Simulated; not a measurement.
# Absorption coefficient of KBr

KBr (space group Fm3̄m, No. 225), a = 6.600 Å. The program computed the response with PBEsol and spin–orbit coupling, from independent transitions between the bands, on a mesh of 10 × 10 × 10 k-points with the bands interpolated in between, with Gaussian lines of 0.17 eV full width. The curve follows from the dielectric function.

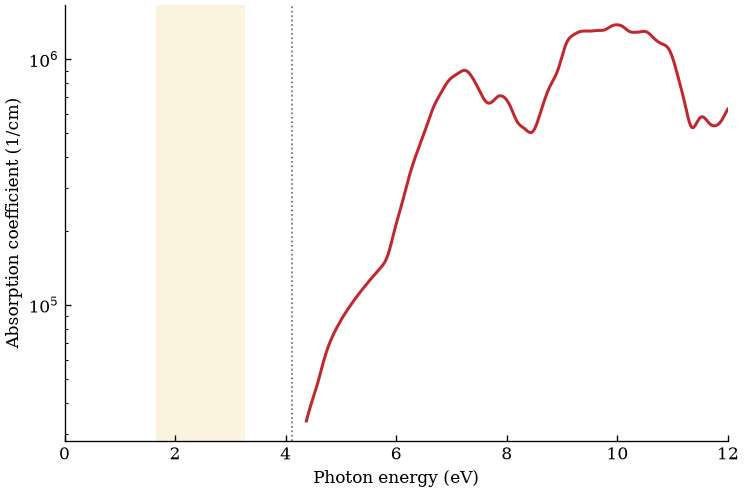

The dotted line marks the smallest vertical gap, 4.12 eV. The absorption curve is drawn from 4.4 eV on, since nearer the gap the width of the lines shapes it. At 5.5 eV the coefficient is 120000 per cm, so the intensity falls to 1/e within 80.3 nm. Visible light is shaded. All of it lies below the calculated gap, so a perfect crystal would be colourless at this level.

No excitons are included, and in a crystal with so wide a gap they dominate the measured onset. Local fields are left out too. PBEsol as a rule gives too small a gap, so direct absorption probably starts at a higher energy in the real crystal.

Cost of the run (SCF, optical response and bands, PBEsol, spin-orbit, KBr, 2 atoms, k-mesh 6×6×6, cutoff 420 eV, dense mesh 10×10×10): 54 s of wall time on 4 threads of Intel Xeon Platinum 8259CL at 2.50GHz (Skylake/Cascade Lake), shared host.
